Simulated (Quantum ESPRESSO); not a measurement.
# Collinear magnetic orders of LaCrGe3 with Quantum ESPRESSO

Does LaCrGe3 prefer parallel or opposed moments, or none?

Program: Quantum ESPRESSO 7.5. Level of theory: PBE; plane waves with GBRV 1.5 PBE potentials, no spin-orbit coupling. Results are calculated unless marked as measured.

Experimental background.

For LaCrGe3, hexagonal perovskite (arc-melted, annealed polycrystal, 5 K), “Magnetic and structural properties of the intermetallic Ce(1-x)LaxCrGe3 series of compounds” (2021, arxiv:2109.07366) gives, by neutron powder diffraction: moment (ordered Cr moment along c) 1.4 ± 0.05 μB.

## Step 1: Starting point

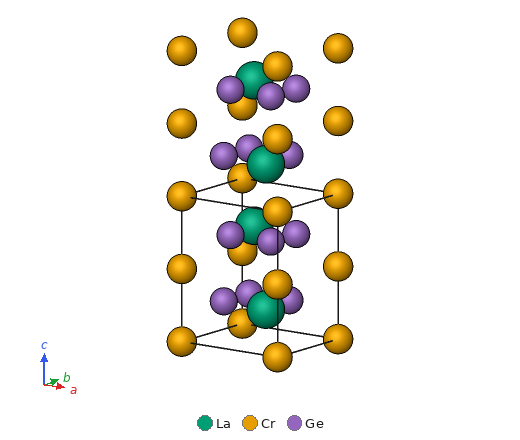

Start, viewed slightly off an axis; lanthanum teal, chromium orange, germanium purple. 1×1×2 cells are drawn. Some periodic images of atoms are drawn too.

The cell comes from the Crystallography Open Database.

## Step 2: Start 1: ferro ++

The signs are those of the starting moments on the seeded atoms, the atoms that are given a moment.

The input, pw.in:

```
&CONTROL
  calculation = 'scf'
  prefix = 'pwscf'
  outdir = './tmp'
  pseudo_dir = './pseudo'
  disk_io = 'nowf'
/
&SYSTEM
  ibrav = 0
  celldm(1) = 8
  nat = 10
  ntyp = 3
  ecutwfc = 40
  ecutrho = 280
  nbnd = 86
  occupations = 'smearing'
  smearing = 'fd'
  degauss = 0.00367493
  nspin = 2
  starting_magnetization(1) = 0
  starting_magnetization(2) = 0.1786
  starting_magnetization(3) = 0
/
&ELECTRONS
  conv_thr = 2d-08
  electron_maxstep = 150
  mixing_beta = 0.3
/
ATOMIC_SPECIES
La    138.9055 la_pbe_v1.uspp.F.UPF
Cr     51.9961 cr_pbe_v1.5.uspp.F.UPF
Ge     72.6300 ge_pbe_v1.4.uspp.F.UPF
CELL_PARAMETERS alat
   1.4646322328912    0.0000000000000    0.0000000000000
  -0.7323161164456    1.2684087208794    0.0000000000000
   0.0000000000000    0.0000000000000    1.3620201043240
ATOMIC_POSITIONS crystal
La      0.3333333333    0.6666666667    0.7500000000
La      0.6666666667    0.3333333333    0.2500000000
Cr      0.0000000000    0.0000000000    0.0000000000
Cr      0.0000000000    0.0000000000    0.5000000000
Ge      0.1933500000    0.3867000000    0.2500000000
Ge      0.8066500000    0.1933500000    0.7500000000
Ge      0.6133000000    0.8066500000    0.2500000000
Ge      0.8066500000    0.6133000000    0.7500000000
Ge      0.1933500000    0.8066500000    0.2500000000
Ge      0.3867000000    0.1933500000    0.7500000000
K_POINTS automatic
6 6 6 0 0 0
```

The run is started by

```
OMP_NUM_THREADS=1 mpirun -n 4 pw.x -nk 4 -in pw.in > pw.out
```

Log:

```text
Program PWSCF v.7.5 starts

     Message from routine setup:
     using ibrav=0 with symmetry is DISCOURAGED, use correct ibrav instead

     K-points division:     npool     =       4
     Subspace diagonalization in iterative solution of the eigenvalue problem:

     G-vector sticks info
     --------------------
     sticks:   dense  smooth     PW     G-vecs:    dense   smooth      PW
     Sum        2653    1519    433               102491    44245    6863

     Using Slab Decomposition

     bravais-lattice index     =            0
     lattice parameter (alat)  =       8.0000  a.u.
     unit-cell volume          =    1295.5115 (a.u.)^3
     number of atoms/cell      =           10
     number of atomic types    =            3
     number of electrons       =       134.00
     number of Kohn-Sham states=           86
     kinetic-energy cutoff     =      40.0000  Ry
     charge density cutoff     =     280.0000  Ry
     scf convergence threshold =      2.0E-08
     mixing beta               =       0.3000
     number of iterations used =            8  plain     mixing
     Exchange-correlation=  SLA  PW   PBX  PBC
                           (   1   4   3   4   0   0   0)

     celldm(1)=   8.000000  celldm(2)=   0.000000  celldm(3)=   0.000000
     celldm(4)=   0.000000  celldm(5)=   0.000000  celldm(6)=   0.000000

     crystal axes: (cart. coord. in units of alat)
               a(1) = (   1.464632   0.000000   0.000000 )
               a(2) = (  -0.732316   1.268409   0.000000 )
               a(3) = (   0.000000   0.000000   1.362020 )

     reciprocal axes: (cart. coord. in units 2 pi/alat)
               b(1) = (  0.682765  0.394195 -0.000000 )
               b(2) = (  0.000000  0.788389  0.000000 )
               b(3) = (  0.000000 -0.000000  0.734204 )

     PseudoPot. # 1 for La read from file:
     la_pbe_v1.uspp.F.UPF
     Pseudo is Ultrasoft + core correction, Zval = 11.0
     Generated by new atomic code, or converted to UPF format
     Using radial grid of  995 points,  8 beta functions with:
                l(1) =   0
                l(2) =   0
                l(3) =   1
                l(4) =   1
                l(5) =   2
                l(6) =   2
                l(7) =   3
                l(8) =   3
     Q(r) pseudized with  8 coefficients,  rinner =    1.700   1.700   1.700
                                                       1.700   1.700   1.700
                                                       1.700

     PseudoPot. # 2 for Cr read from file:
     cr_pbe_v1.5.uspp.F.UPF
     Pseudo is Ultrasoft + core correction, Zval = 14.0
     Generated by new atomic code, or converted to UPF format
     Using radial grid of  857 points,  6 beta functions with:
                l(1) =   0
                l(2) =   0
                l(3) =   1
                l(4) =   1
                l(5) =   2
                l(6) =   2
     Q(r) pseudized with  8 coefficients,  rinner =    0.950   0.950   0.950
                                                       0.950   0.950

     PseudoPot. # 3 for Ge read from file:
     ge_pbe_v1.4.uspp.F.UPF
     Pseudo is Ultrasoft + core correction, Zval = 14.0
     Generated by new atomic code, or converted to UPF format
     Using radial grid of  873 points,  6 beta functions with:
                l(1) =   0
                l(2) =   0
                l(3) =   1
                l(4) =   1
                l(5) =   2
                l(6) =   2
     Q(r) pseudized with  8 coefficients,  rinner =    1.400   1.400   1.400
                                                       1.400   1.400

     atomic species   valence    mass     pseudopotential
     La               11.00   138.90550     La( 1.00)
     Cr               14.00    51.99610     Cr( 1.00)
     Ge               14.00    72.63000     Ge( 1.00)

     Starting magnetic structure
     atomic species   magnetization
     La              0.000
     Cr              0.179
     Ge              0.000

     24 Sym. Ops., with inversion, found (12 have fractional translation)

   Cartesian axes

     site n.     atom                  positions (alat units)
         1        La     tau(   1) = (  -0.0000000   0.8456058   1.0215151  )
         2        La     tau(   2) = (   0.7323161   0.4228029   0.3405050  )
         3        Cr     tau(   3) = (   0.0000000   0.0000000   0.0000000  )
         4        Cr     tau(   4) = (   0.0000000   0.0000000   0.6810101  )
         5        Ge     tau(   5) = (  -0.0000000   0.4904937   0.3405050  )
         6        Ge     tau(   6) = (   1.0398523   0.2452468   1.0215151  )
         7        Ge     tau(   7) = (   0.3075362   1.0231619   0.3405050  )
         8        Ge     tau(   8) = (   0.7323161   0.7779151   1.0215151  )
         9        Ge     tau(   9) = (  -0.3075362   1.0231619   0.3405050  )
        10        Ge     tau(  10) = (   0.4247800   0.2452468   1.0215151  )

     number of k points=    28  Fermi-Dirac smearing, width (Ry)=  0.0037
                       cart. coord. in units 2pi/alat
        k(    1) = (   0.0000000   0.0000000   0.0000000), wk =   0.0046296
        k(    2) = (   0.0000000   0.0000000   0.1223673), wk =   0.0092593
        k(    3) = (   0.0000000   0.0000000   0.2447345), wk =   0.0092593
        k(    4) = (   0.0000000   0.0000000  -0.3671018), wk =   0.0046296
        k(    5) = (   0.0000000   0.1313982   0.0000000), wk =   0.0277778
        [... 23 further k-points ...]

     Dense  grid:   102491 G-vectors     FFT dimensions: (  64,  64,  60)

     Smooth grid:    44245 G-vectors     FFT dimensions: (  48,  48,  48)

     Check: negative core charge=   -0.000002
     Generating pointlists ...
     new r_m :   0.3034 (alat units)  2.4269 (a.u.) for type    1
     new r_m :   0.2463 (alat units)  1.9704 (a.u.) for type    2
     new r_m :   0.2463 (alat units)  1.9704 (a.u.) for type    3

     Initial potential from superposition of free atoms

     starting charge     131.9306, renormalised to     134.0000

     negative rho (up, down):  7.225E-02 7.165E-02
     Starting wfcs are  114 randomized atomic wfcs

     Self-consistent Calculation

     iteration #  1     ecut=    40.00 Ry     beta= 0.30
     Davidson diagonalization with overlap
     ethr =  1.00E-02,  avg # of iterations =  2.0

     negative rho (up, down):  6.828E-02 6.850E-02

     total energy              =   -1831.43481953 Ry
     estimated scf accuracy    <      17.28114239 Ry

     total magnetization       =     2.16 Bohr mag/cell
     absolute magnetization    =     2.58 Bohr mag/cell

     iteration #  2     ecut=    40.00 Ry     beta= 0.30
     Davidson diagonalization with overlap
     ethr =  1.00E-02,  avg # of iterations =  5.7

     negative rho (up, down):  1.959E-02 1.988E-02

     total energy              =   -1836.24923605 Ry
     estimated scf accuracy    <      52.79602059 Ry

     total magnetization       =     0.09 Bohr mag/cell
     absolute magnetization    =     0.19 Bohr mag/cell

     iteration #  3     ecut=    40.00 Ry     beta= 0.30
     Davidson diagonalization with overlap
     ethr =  1.00E-02,  avg # of iterations =  5.6

     negative rho (up, down):  3.608E-02 3.624E-02

     total energy              =   -1837.83809639 Ry
     estimated scf accuracy    <      12.28196039 Ry

     total magnetization       =     0.92 Bohr mag/cell
     absolute magnetization    =     1.47 Bohr mag/cell

     [... further iterations left out ...]

     iteration # 17     ecut=    40.00 Ry     beta= 0.30
     Davidson diagonalization with overlap
     ethr =  4.86E-09,  avg # of iterations =  4.8

     negative rho (up, down):  4.567E-02 4.241E-02

     total energy              =   -1838.35827581 Ry
     estimated scf accuracy    <       0.00000077 Ry

     total magnetization       =     2.76 Bohr mag/cell
     absolute magnetization    =     4.23 Bohr mag/cell

     iteration # 18     ecut=    40.00 Ry     beta= 0.30
     Davidson diagonalization with overlap
     ethr =  5.77E-10,  avg # of iterations =  4.1

     negative rho (up, down):  4.566E-02 4.241E-02

     total energy              =   -1838.35827610 Ry
     estimated scf accuracy    <       0.00000058 Ry

     total magnetization       =     2.76 Bohr mag/cell
     absolute magnetization    =     4.23 Bohr mag/cell

     iteration # 19     ecut=    40.00 Ry     beta= 0.30
     Davidson diagonalization with overlap
     ethr =  4.29E-10,  avg # of iterations =  3.4

     negative rho (up, down):  4.567E-02 4.242E-02

     total energy              =   -1838.35827617 Ry
     estimated scf accuracy    <       0.00000025 Ry

     total magnetization       =     2.76 Bohr mag/cell
     absolute magnetization    =     4.24 Bohr mag/cell

     iteration # 20     ecut=    40.00 Ry     beta= 0.30
     Davidson diagonalization with overlap
     ethr =  1.87E-10,  avg # of iterations =  3.3

     negative rho (up, down):  4.568E-02 4.243E-02

     Magnetic moment per site  (integrated on atomic sphere of radius R)
     atom   1 (R=0.303)  charge=  8.3387  magn= -0.0631
     atom   2 (R=0.303)  charge=  8.3387  magn= -0.0631
     atom   3 (R=0.246)  charge= 12.2364  magn=  1.5857
     atom   4 (R=0.246)  charge= 12.2364  magn=  1.5857
     atom   5 (R=0.246)  charge= 12.0085  magn= -0.0400
     atom   6 (R=0.246)  charge= 12.0085  magn= -0.0400
     atom   7 (R=0.246)  charge= 12.0085  magn= -0.0400
     atom   8 (R=0.246)  charge= 12.0085  magn= -0.0400
     atom   9 (R=0.246)  charge= 12.0085  magn= -0.0400
     atom  10 (R=0.246)  charge= 12.0085  magn= -0.0400

     End of self-consistent calculation

     [... lines left out ...]
     the Fermi energy is    13.4845 ev

!    total energy              =   -1838.35827627 Ry
     estimated scf accuracy    <          2.9E-09 Ry
     smearing contrib. (-TS)   =      -0.00269127 Ry
     internal energy E=F+TS    =   -1838.35558500 Ry

     The total energy is F=E-TS. E is the sum of the following terms:
     one-electron contribution =    -939.43939782 Ry
     hartree contribution      =     584.34220630 Ry
     xc contribution           =    -493.91394091 Ry
     ewald contribution        =    -989.34445256 Ry

     total magnetization       =     2.76 Bohr mag/cell
     absolute magnetization    =     4.24 Bohr mag/cell

     convergence has been achieved in  20 iterations

=------------------------------------------------------------------------------=
   JOB DONE.
=------------------------------------------------------------------------------=
```

The job ended after 3.3 min (4 MPI ranks of Intel Xeon 6975P-C (Granite Rapids), shared host; peak memory 1.8 GiB).

Spin moment in the atom's sphere by atom:

| atom | spin moment in the atom's sphere (μB) |
| --- | --- |
| La1 | -0.06 |
| La2 | -0.06 |
| Cr3 | 1.59 |
| Cr4 | 1.59 |
| Ge5 | -0.04 |
| Ge6 | -0.04 |
| Ge7 | -0.04 |
| Ge8 | -0.04 |
| Ge9 | -0.04 |
| Ge10 | -0.04 |

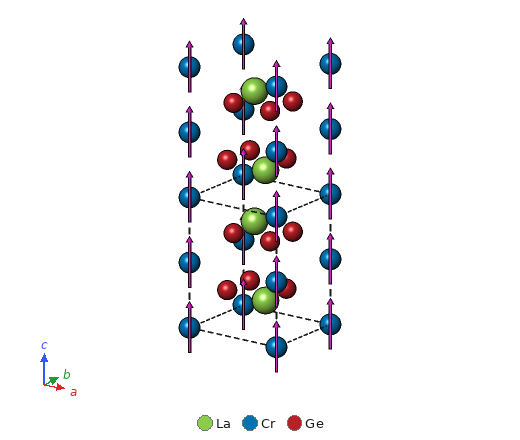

Spin moment in the atom's sphere as arrows, the longest 1.59 μB. Up and down stand for the sign. Arrows give size and sign along the axis of quantisation, drawn up and down the page. 1×1×2 cells are drawn. Some periodic images of atoms are drawn too.

Read from the output:

```yaml
smearing_term_ts: 0.03662 eV
magnetization: 2.761 μB
absolute_magnetization: 4.238 μB
final_state: ferromagnetic
```

[end of part 1 of 2]

[Logs and program files are shortened in this print: banners, set-up blocks, solver, clock and traceback lines can be left out without a mark of their own.]

[Logs are printed without paths, hosts, clocks, repeated set-up lines and the standing remarks that a program may print on its own settings, such as how far it seeks lower states.]

[Hosts, paths, dates, database ids (printed as entryN), source tags and the programs' standing remarks are cut or masked in the printed files.]

[Where a cell is said to come from a database of computed structures, the database is the Materials Project.]
